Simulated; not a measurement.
# Bands of GeF₄ along high-symmetry lines

A single layer of GeF₄ with an oblique cell, 3.4 Å from its lowest to its highest nuclei; a = 3.844 Å and b = 5.436 Å in the plane at 45.0°. These bands were computed with PBE (a plane-wave cutoff of 420 eV and 10 × 10 × 1 k-points). Zero is the top of the valence band.

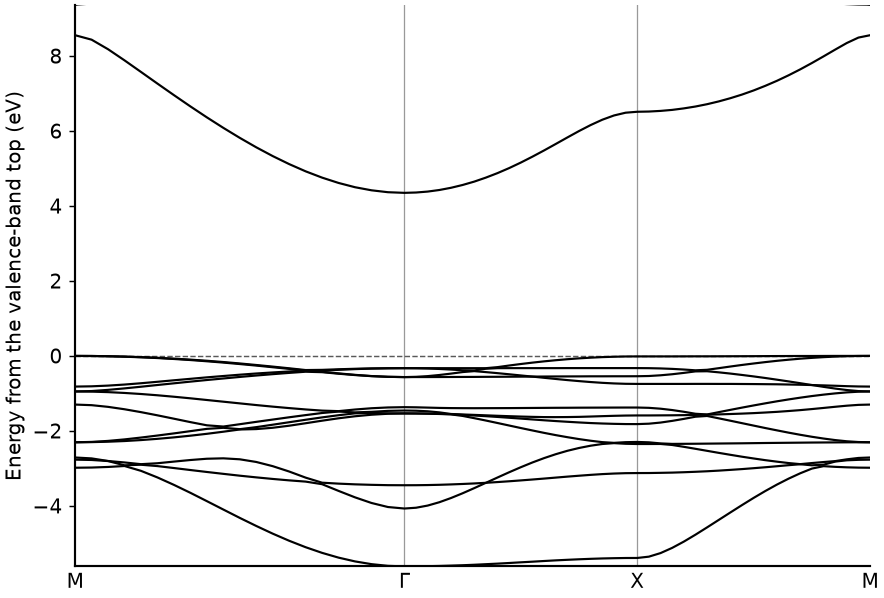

On the lines shown, the highest filled state is at M, the lowest empty one at Γ. The gap between them is 4.35 eV and indirect; the smallest vertical gap is 4.68 eV, at Γ. Another maximum, between M and X (about 30 % of the way from M), lies only 2 meV lower. Gaps from PBE tend to fall short of measured ones, often by a third or more. The run leaves out spin–orbit coupling, which splits some of these bands by up to a few tenths of an eV.

```
point  highest filled (eV)  lowest empty (eV)  difference (eV)
    M                 0.00               8.55             8.55
    Γ                −0.33               4.35             4.68
    X                −0.01               6.51             6.53
```

Cost of the run (SCF and bands, PBE, GeF4, 5 atoms, k-mesh 10×10×1, cutoff 420 eV): 4.6 s of wall time on 4 threads of Intel Xeon Platinum 8375C at 2.90GHz (Ice Lake), shared host.
